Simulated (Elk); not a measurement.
# How Li2O absorbs and reflects light

Aim: the dielectric function of Li2O, and the optical constants that follow from it.

Calculated with Elk 11.2.3 (patched build); DFT, PBE, all-electron APW+lo, Dirac cores, scalar-relativistic bands, independent-particle optical response without local fields.

## (1) The structure

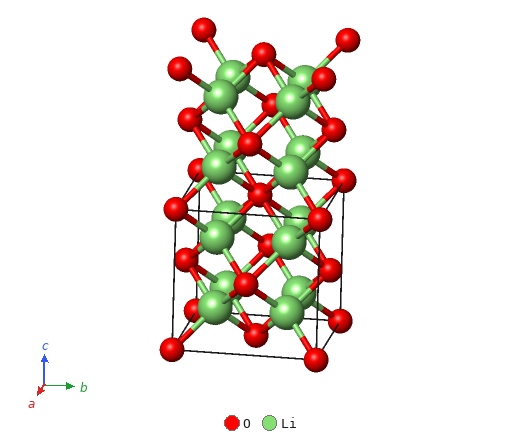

Start, viewed slightly off an axis; oxygen red, lithium green. 1×1×2 cells are drawn. This picture shows the conventional cell, with its axes. Some periodic images of atoms are drawn too.

## (2) Ground state

The self-consistent density comes first; it also tells whether there is a gap, which decides the occupations and the need for a Drude term.

This step: DFT, PBE, all-electron APW+lo, Dirac cores, scalar-relativistic bands, ground state (Elk 11.2.3 (patched build)).

File elk.in:

```
tasks
  0
  120

xctype
  20

nempty
  14

lorbcnd
  .true.

rgkmax
  7.0

swidth
  0.0018375

maxscl
  100

epsengy
  1e-05

sppath
  './'

avec
  0.000000000000 4.355818717262 4.355818717262
  4.355818717262 0.000000000000 4.355818717262
  4.355818717262 4.355818717262 0.000000000000

atoms
  2
  'O.in'
  1
  0.000000000000 0.000000000000 0.000000000000   0.000 0.000 0.000
  'Li.in'
  2
  0.750000000000 0.750000000000 0.750000000000   0.000 0.000 0.000
  0.250000000000 0.250000000000 0.250000000000   0.000 0.000 0.000

ngridk
  12 12 12
```

The run is started by

```console
$ OMP_NUM_THREADS=4 elk
```

Numbers of over 12 decimals in the logs are rounded to 6 here.

The log of the run:

```text
┌─────────────────────────┐
│ Elk code version 11.2.3 │
└─────────────────────────┘

All units are atomic (Hartree, Bohr, etc.)

┌─────────────────────────────────────────────────┐
│ Ground-state run starting from atomic densities │
└─────────────────────────────────────────────────┘

Lattice vectors :
   0.000000000       4.355818717       4.355818717
   4.355818717       0.000000000       4.355818717
   4.355818717       4.355818717       0.000000000

Reciprocal lattice vectors :
 -0.7212404504      0.7212404504      0.7212404504
  0.7212404504     -0.7212404504      0.7212404504
  0.7212404504      0.7212404504     -0.7212404504

Unit cell volume      :    165.2872621
Brillouin zone volume :    1.500721896

Muffin-tin inner radius fraction :   0.1000000000E-01

Nuclei treated as point charges

Species : 1 (O)
 parameters loaded from : O.in
 name : oxygen
 nuclear charge    :   -8.000000000
 electronic charge :    8.000000000
 atomic mass :    29165.12205
 muffin-tin radius :    1.800000000
 number of radial points in muffin-tin :    593
 inner part over the whole radius :   0.9958443124E-02
 number on inner part of muffin-tin    :    408
 approximate nuclear radius :   0.5115538663E-04
 number of mesh points to nuclear radius :    173
 atomic positions (lattice), magnetic fields (Cartesian) :
  1 :   0.00000000  0.00000000  0.00000000    0.00000000  0.00000000  0.00000000

Species : 2 (Li)
 parameters loaded from : Li.in
 name : lithium
 nuclear charge    :   -3.000000000
 electronic charge :    3.000000000
 atomic mass :    12652.66898
 muffin-tin radius :    1.800000000
 number of radial points in muffin-tin :    593
 inner part over the whole radius :   0.9806707936E-02
 number on inner part of muffin-tin    :    401
 approximate nuclear radius :   0.4000070961E-04
 number of mesh points to nuclear radius :    148
 atomic positions (lattice), magnetic fields (Cartesian) :
  1 :  -0.25000000 -0.25000000 -0.25000000    0.00000000  0.00000000  0.00000000
  2 :   0.25000000  0.25000000  0.25000000    0.00000000  0.00000000  0.00000000

Total number of atoms per unit cell :    3
Total muffin-tin volume :    73.28707342
 ratio of muffin-tin to unit cell volume :   0.4433921433

Spin treatment :
 spin-unpolarised

Number of Bravais lattice symmetries :   48
Number of crystal symmetries         :   48
Crystal has inversion symmetry
Real symmetric eigensolver will be used

k-point grid :     12    12    12
k-point offset :    0.000000000       0.000000000       0.000000000
k-point set is reduced with full crystal symmetry group
Total number of k-points :       72

Muffin-tin radius times maximum |G+k| :    7.000000000
 using average radius
Maximum |G+k| for APW functions       :    3.888888889
Maximum (1/2)|G+k|²                   :    7.561728395
Maximum |G| for potential and density :    12.00000000
Constant for pseudocharge density :    5
 order of it for each species :   12  12
 order of it for pair densities of each species (exact exchange by exxq0 0: 12) :   10  10
Radial integration step length :    1

G-vector grid sizes :     24    24    24
Number of G-vectors :     4909

Maximum angular momentum used for
 APW functions            :    8
 outer part of muffin-tin :    6
 inner part of muffin-tin :    2

Total nuclear charge    :   -14.00000000
Total core charge       :    2.000000000
Total valence charge    :    12.00000000
Total excess charge     :    0.000000000
Total electronic charge :    14.00000000

Effective Wigner radius, rₛ :    1.412562200

Number of empty states         :     42
Total number of valence states :     49
Total number of core states    :      2

Conduction state local-orbitals added automatically
Third-order local-orbitals added for an l without core states : F
Total number of local-orbitals :    162

Exchange-correlation functional :     20     0     0
 Perdew-Burke-Ernzerhof, Phys. Rev. Lett. 77, 3865 (1996)
 gradient requirement :    1
 generalised gradient approximation (GGA)

Smearing type :    3
 Fermi-Dirac
Smearing width :   0.1837500000E-02
Effective electronic temperature (K) :    580.2366081

Mixing type :    3
 Broyden mixing, J. Phys. A: Math. Gen. 17, L317 (1984)

Kohn-Sham potential initialised from atomic data

┌──────────────────────────────┐
│ Self-consistent loop started │
└──────────────────────────────┘

┌─────────────────┐
│ Loop number : 1 │
└─────────────────┘

Energies :
 Fermi                       :    -0.90514198552987E-01
 sum of occupied eigenvalues :     -45.936315565383
 electron kinetic            :      92.194063791849
 core electron kinetic       :      58.317234154864
 Coulomb                     :     -169.91883658450
 Coulomb potential           :     -117.73501793219
 nuclear-nuclear             :     -27.122326223744
 electron-nuclear            :     -168.81104147546
 Hartree                     :      26.014531114703
 Madelung                    :     -111.05132761840
 xc potential                :     -20.395361425037
 exchange                    :     -12.339963654186
 correlation                 :    -0.430421
 electron entropic           :    -0.41647106292478E-11
 total energy                :     -90.495157238780

Density of states at Fermi energy :   0.5443748371E-07
 (states/Hartree/unit cell)

Estimated indirect band gap :   0.2815116728
 from k-point 1 to k-point 1
Estimated direct band gap   :   0.2815116728
 at k-point 1

Charges :
 core                        :    2.000000000
 valence                     :    12.00000000
 interstitial                :    1.407390247
 muffin-tins (core leakage)
  species : 1 (O)
   atom 1                    :    8.213202565     ( -0.2728585597E-06)
  species : 2 (Li)
   atom 1                    :    2.189703594     (   0.000000000    )
   atom 2                    :    2.189703594     (   0.000000000    )
 total in muffin-tins        :    12.59260975
 total calculated charge     :    14.00004800
 total charge                :    14.00000000
 error                       :   0.4800260079E-04

┌─────────────────┐
│ Loop number : 2 │
└─────────────────┘

Energies :
 Fermi                       :    -0.87305974153275E-01
 sum of occupied eigenvalues :     -45.899791200548
 electron kinetic            :      91.861697311804
 core electron kinetic       :      58.251218744983
 Coulomb                     :     -169.87209251203
 Coulomb potential           :     -117.75136915050
 nuclear-nuclear             :     -27.122326223744
 electron-nuclear            :     -168.70059535134
 Hartree                     :      25.950829063056
 Madelung                    :     -110.99640793678
 xc potential                :     -20.010119361852
 exchange                    :     -12.330843219369
 correlation                 :    -0.430415
 electron entropic           :    -0.41614225320856E-11
 total energy                :     -90.771653502534

Density of states at Fermi energy :   0.5443703477E-07
 (states/Hartree/unit cell)

Estimated indirect band gap :   0.2792511619
 from k-point 1 to k-point 1
Estimated direct band gap   :   0.2792511619
 at k-point 1

Charges :
 core                        :    2.000000000
 valence                     :    12.00000000
 interstitial                :    1.415418519
 muffin-tins (core leakage)
  species : 1 (O)
   atom 1                    :    8.201697921     ( -0.2728405675E-06)
  species : 2 (Li)
   atom 1                    :    2.191441780     (   0.000000000    )
   atom 2                    :    2.191441780     (   0.000000000    )
 total in muffin-tins        :    12.58458148
 total calculated charge     :    14.00004833
 total charge                :    14.00000000
 error                       :   0.4833427460E-04

RMS change in Kohn-Sham potential (target) :    16.61468426     (  0.1000000000E-05)
Absolute change in total energy (target)   :   0.2764962638     (  0.1000000000E-04)

[... 13 loops left out ...]

┌──────────────────┐
│ Loop number : 16 │
└──────────────────┘

Energies :
 Fermi                       :     0.72021341890889E-01
 sum of occupied eigenvalues :     -44.133360028875
 electron kinetic            :      90.185834714859
 core electron kinetic       :      58.306124731631
 Coulomb                     :     -168.18683372834
 Coulomb potential           :     -118.34638133201
 nuclear-nuclear             :     -27.122326223744
 electron-nuclear            :     -164.71010487136
 Hartree                     :      23.645597366767
 Madelung                    :     -109.01364306233
 xc potential                :     -15.972813411719
 exchange                    :     -11.998264644838
 correlation                 :    -0.432258
 electron entropic           :    -0.40429570347346E-11
 total energy                :     -90.431521698810

Density of states at Fermi energy :   0.5444049140E-07
 (states/Hartree/unit cell)

Estimated indirect band gap :   0.1844716667
 from k-point 1 to k-point 43
Estimated direct band gap   :   0.1958769903
 at k-point 1

Charges :
 core                        :    2.000000000
 valence                     :    12.00000000
 interstitial                :    1.734332287
 muffin-tins (core leakage)
  species : 1 (O)
   atom 1                    :    7.737493771     ( -0.2724660892E-06)
  species : 2 (Li)
   atom 1                    :    2.264086971     (   0.000000000    )
   atom 2                    :    2.264086971     (   0.000000000    )
 total in muffin-tins        :    12.26566771
 total calculated charge     :    14.00006217
 total charge                :    14.00000000
 error                       :   0.6216990948E-04

RMS change in Kohn-Sham potential (target) :   0.4602192148E-06 (  0.1000000000E-05)
Absolute change in total energy (target)   :   0.3504596236E-05 (  0.1000000000E-04)

Convergence targets achieved

┌──────────────────┐
│ Loop number : 17 │
└──────────────────┘

Energies :
 Fermi                       :     0.72021369063134E-01
 sum of occupied eigenvalues :     -44.133359680214
 electron kinetic            :      90.185834803077
 core electron kinetic       :      58.306124728086
 Coulomb                     :     -168.18683368722
 Coulomb potential           :     -118.34638130423
 nuclear-nuclear             :     -27.122326223744
 electron-nuclear            :     -164.71010481264
 Hartree                     :      23.645597349161
 Madelung                    :     -109.01364303510
 xc potential                :     -15.972813179056
 exchange                    :     -11.998264641453
 correlation                 :    -0.432258
 electron entropic           :    -0.40429569859496E-11
 total energy                :     -90.431521564341

Density of states at Fermi energy :   0.5444048798E-07
 (states/Hartree/unit cell)

Estimated indirect band gap :   0.1844717134
 from k-point 1 to k-point 43
Estimated direct band gap   :   0.1958770344
 at k-point 1

Charges :
 core                        :    2.000000000
 valence                     :    12.00000000
 interstitial                :    1.734332279
 muffin-tins (core leakage)
  species : 1 (O)
   atom 1                    :    7.737493757     ( -0.2724656705E-06)
  species : 2 (Li)
   atom 1                    :    2.264086982     (   0.000000000    )
   atom 2                    :    2.264086982     (   0.000000000    )
 total in muffin-tins        :    12.26566772
 total calculated charge     :    14.00006217
 total charge                :    14.00000000
 error                       :   0.6216989770E-04

┌──────────────────────────────┐
│ Self-consistent loop stopped │
└──────────────────────────────┘

Wrote STATE.OUT
```

The job ended after 12 s (4 threads of Arm Neoverse V1, shared host; peak memory 0.09 GiB).

Numbers from this step:

```
total energy           : -90.43 Ha
Fermi energy           : 1.960 eV
DOS at the Fermi level : 2.00e-9 states/eV/cell
gap on the k-mesh      : 5.020 eV
direct gap on the mesh : 5.330 eV
```

There is a gap, 5.02 eV on this mesh (points off the mesh can give less), so no carriers' term is needed.

## (3) Independent particles

With the density converged, the vertical transitions are summed over the zone.

This step: DFT, PBE, all-electron APW+lo, Dirac cores, scalar-relativistic bands, independent-particle optical response without local fields (Elk 11.2.3 (patched build)).

elk.in: that of step 2 with these lines changed.

```diff
@@ -1,4 +1,6 @@
 tasks
-  0
-  120
+  121
+
+optcomp
+  1 1
 
@@ -17,9 +19,7 @@
 swidth
-  0.0018375
+  0.0073499
 
-maxscl
-  100
-
-epsengy
-  1e-05
+wplot
+  400 100 0
+  0.0 0.80849
```

The run is started by

```console
$ OMP_NUM_THREADS=4 elk
```

The log of the run:

```text
┌─────────────────────────────────┐
│ Elk code version 11.2.3 started │
└─────────────────────────────────┘

Info(readinput): the functional depends on the density's gradient
 muffin-tin radial points multiplied by    2.00000
 (not where nrmtscf is given)

┌────────────────────┐
│ Current task : 121 │
└────────────────────┘

Info(dielectric):
 dielectric tensor written to EPSILON_ij.OUT
 optical conductivity written to SIGMA_ij.OUT
 for components
  i = 1, j = 1

┌──────────────────┐
│ Elk code stopped │
└──────────────────┘
```

Run time: 3.4 s. Hardware: 4 threads; peak memory 0.04 GiB.

Read-outs, printed or worked out from the files:

* electronic dielectric constant ε∞, mean over x, y and z (by symmetry where fewer were run): 2.940
* main peak of Im epsilon, first axis: 7.399 eV

Values under the direct gap are tails of Lorentzian lines. Table of Im ε, E ∥ x by photon energy; read off at these points:

| photon energy (eV) | Im ε, E ∥ x |
| --- | --- |
| 0.0 | 0 |
| 1.0 | 0.00943 |
| 2.0 | 0.0210 |
| 3.0 | 0.0385 |
| 4.0 | 0.0731 |
| 5.0 | 0.196 |
| 6.0 | 1.14 |
| 7.0 | 3.98 |
| 7.4 | 4.23 |
| 8.0 | 3.62 |
| 9.0 | 2.31 |
| 10.0 | 0.533 |
| 11.0 | 2.24 |
| 12.0 | 2.43 |
| 13.0 | 3.57 |
| 13.2 | 3.66 |
| 14.0 | 2.66 |
| 15.0 | 1.47 |
| 16.0 | 1.06 |
| 17.0 | 0.910 |
| 18.0 | 0.987 |
| 19.0 | 0.749 |
| 20.0 | 0.515 |
| 21.0 | 0.422 |

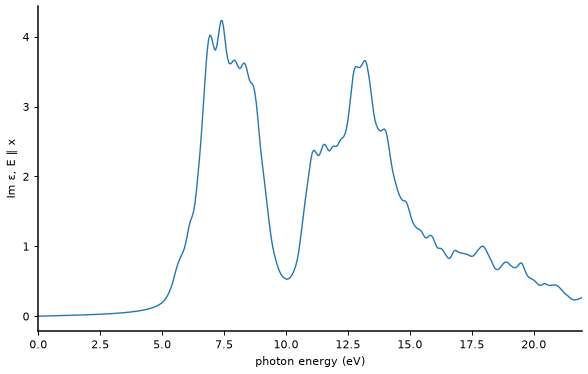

Im ε, E ∥ x, plotted against photon energy.

The Re ε, E ∥ x by photon energy:

| photon energy (eV) | Re ε, E ∥ x |
| --- | --- |
| 0 | 2.94 |
| 2 | 3.04 |
| 4 | 3.45 |
| 6 | 4.88 |
| 8 | 1.95 |
| 10 | 1.65 |
| 12 | 2.00 |
| 14 | -0.184 |
| 16 | -0.0296 |
| 18 | 0.237 |
| 20 | 0.260 |

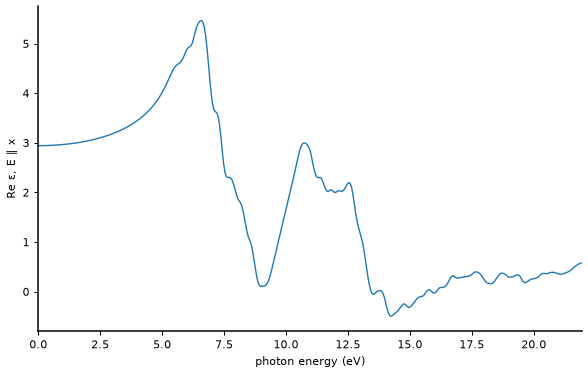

Re ε, E ∥ x against photon energy.

The refractive index n and extinction k by photon energy:

| photon energy (eV) | n | k |
| --- | --- | --- |
| 0 | 1.71 | 0 |
| 2 | 1.74 | 0.00602 |
| 4 | 1.86 | 0.0197 |
| 6 | 2.22 | 0.255 |
| 8 | 1.74 | 1.04 |
| 10 | 1.30 | 0.205 |
| 12 | 1.60 | 0.757 |
| 14 | 1.11 | 1.19 |
| 16 | 0.718 | 0.739 |
| 18 | 0.791 | 0.624 |
| 20 | 0.647 | 0.398 |

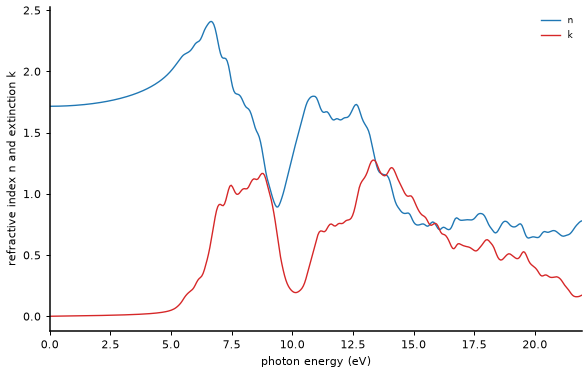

Refractive index n and extinction k against photon energy.

The loss function −Im 1/ε at q → 0, E ∥ x has structure finer than the step of the table below, so its rows give means over 1 eV, whole bins alone (the curve runs from 0 to 21.9 eV). Peaks (eV: height): 9.4: 0.792, 16.5: 1.14, 18.4: 1.32, 20.1: 1.57.

Values under the direct gap are tails of Lorentzian lines. Loss function −Im 1/ε at q → 0, E ∥ x against energy loss; means over each step:

| energy loss (eV) | loss function −Im 1/ε at q → 0, E ∥ x |
| --- | --- |
| 1 | 0.00108 |
| 2 | 0.00229 |
| 3 | 0.00383 |
| 4 | 0.00625 |
| 5 | 0.0141 |
| 6 | 0.0457 |
| 7 | 0.119 |
| 8 | 0.216 |
| 9 | 0.478 |
| 10 | 0.270 |
| 11 | 0.174 |
| 12 | 0.239 |
| 13 | 0.255 |
| 14 | 0.403 |
| 15 | 0.673 |
| 16 | 0.961 |
| 17 | 1.02 |
| 18 | 1.05 |
| 19 | 1.15 |
| 20 | 1.46 |
| 21 | 1.31 |

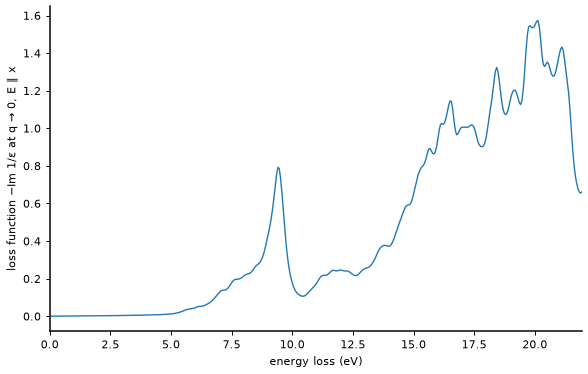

Loss function −Im 1/ε at q → 0, E ∥ x against energy loss.

The reflectivity at normal incidence, E ∥ x has structure finer than the step of the table below, so its rows give means over 1 eV, whole bins alone (the curve runs from 0 to 21.9 eV). Peaks (eV: height): 8.9: 21.8, 14.2: 26.9, 18.3: 13.1, 19.6: 12.4.

Table of reflectivity at normal incidence, E ∥ x by photon energy; means over each step:

| photon energy (eV) | reflectivity at normal incidence, E ∥ x (%) |
| --- | --- |
| 1 | 7.04 |
| 2 | 7.35 |
| 3 | 7.95 |
| 4 | 9.04 |
| 5 | 11.3 |
| 6 | 15.1 |
| 7 | 20.1 |
| 8 | 19.2 |
| 9 | 17.8 |
| 10 | 3.78 |
| 11 | 11.3 |
| 12 | 13.1 |
| 13 | 20.7 |
| 14 | 24.6 |
| 15 | 22.3 |
| 16 | 16.6 |
| 17 | 10.7 |
| 18 | 11.1 |
| 19 | 9.16 |
| 20 | 9.65 |
| 21 | 6.49 |

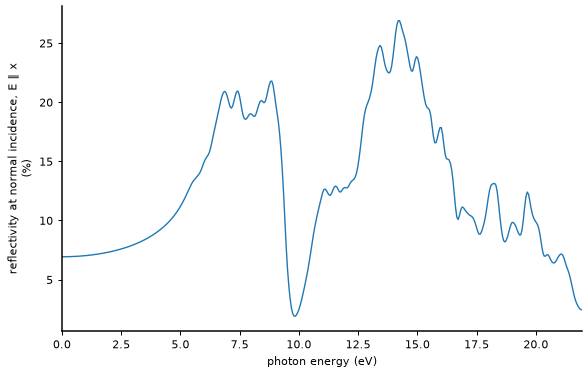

Reflectivity at normal incidence, E ∥ x, plotted against photon energy.

Optical constants at common wavelengths, from n + ik = √ε:

| wavelength (nm) | n | k | R (%) | 1/α |
| --- | --- | --- | --- | --- |
| 1064 | 1.72 | 0.003 | 7.1 | 26 µm |
| 800 | 1.73 | 0.004 | 7.2 | 14 µm |
| 633 | 1.74 | 0.006 | 7.3 | 8.6 µm |
| 532 | 1.75 | 0.007 | 7.5 | 5.8 µm |
| 450 | 1.77 | 0.009 | 7.8 | 3.8 µm |
| 308 | 1.86 | 0.020 | 9.0 | 1.2 µm |
| 193 | 2.35 | 0.413 | 17.5 | 37 nm |

Below the direct gap, k and the depth come from the tails of the Lorentzian lines, not from transitions.

Rows near the edge hang on the gap, which this functional as a rule makes too small, and phonon-assisted absorption is left out.

## (4) Results

```json
{"electronic dielectric constant ε∞, mean over x, y and z (by symmetry where fewer were run) (independent particles)": "2.94", "main peak of Im epsilon, first axis": "7.40 eV"}
```

What this shows: At this level (PBE, independent particles) Li2O has ε∞ = 2.94 and n = 1.72 at 1550 nm, and Im ε peaks at 7.4 eV. On the mesh the gap is 5.02 eV and the least direct gap 5.33 eV, so on this mesh the band edges lie at different points. Distinct maxima of Im ε, read by a parabola through the highest points, lie at 6.94 eV (4.0), 7.40 eV (4.2), 13.18 eV (3.7) and 17.93 eV (1.0). Excitons and phonon-assisted transitions are missing, and so are local fields; PBE gaps are as a rule too small, which pulls the onset down and ε∞ up. The sum runs over mesh points, so small or evenly spaced maxima can still be ripples of the mesh.

[Machine, clock and banner lines and Python warnings are left out of the logs.]

[Logs are printed without paths, hosts, clocks, repeated set-up lines and the standing remarks that a program may print on its own settings, such as how far it seeks lower states.]

[Hosts, paths, dates, database ids (printed as entryN), source tags and the programs' standing remarks are cut or masked in the printed files.]
